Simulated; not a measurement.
# Neighbours in Sn₂Bi₂O₇, shell by shell

Sn₂Bi₂O₇ (space group Fd3̄m, No. 227), with a = 10.624 Å. The picture shows the structure after relaxing cell and atoms with r²SCAN.

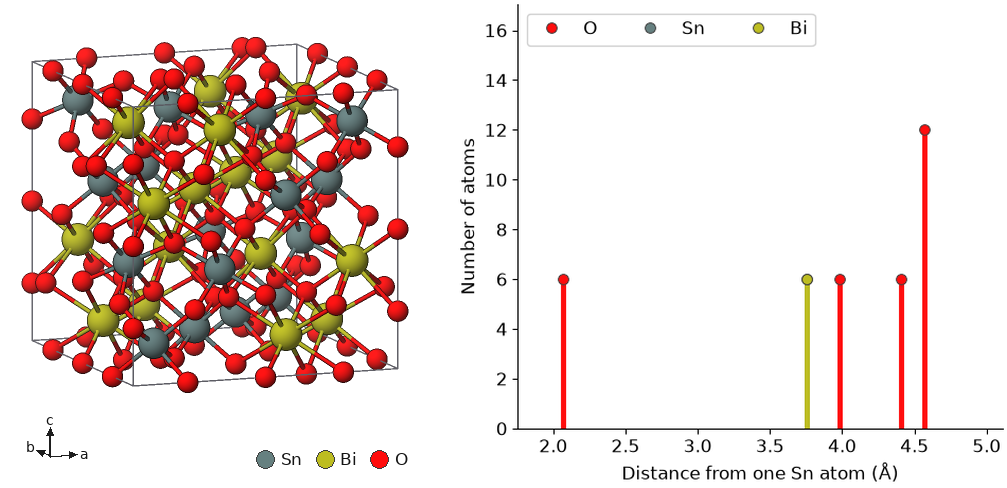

Counting outward from one Sn, the atoms come in shells: 6 O at 2.07 Å, 6 Sn at 3.76 Å, 6 Bi at 3.76 Å and 6 O at 3.99 Å. A pair distribution function has its peaks at these distances, each broadened by the atoms' motion. The nearest other Sn atoms lie 3.76 Å away, 1.82 times as far as the first shell.

| distance (Å) | element | atoms |
| --- | --- | --- |
| 2.065 | O | 6 |
| 3.756 | Sn | 6 |
| 3.756 | Bi | 6 |
| 3.985 | O | 6 |
| 4.405 | O | 6 |
| 4.568 | O | 12 |

Whether Sn₂Bi₂O₇ takes this structure at room conditions isn't tested here.

Measured cost: 16 s on 8 threads of AMD EPYC 7B13 (Zen 3), shared host (cell relaxation, r2SCAN, Sn2Bi2O7, 22 atoms, k-mesh 5×5×5, cutoff 500 eV).
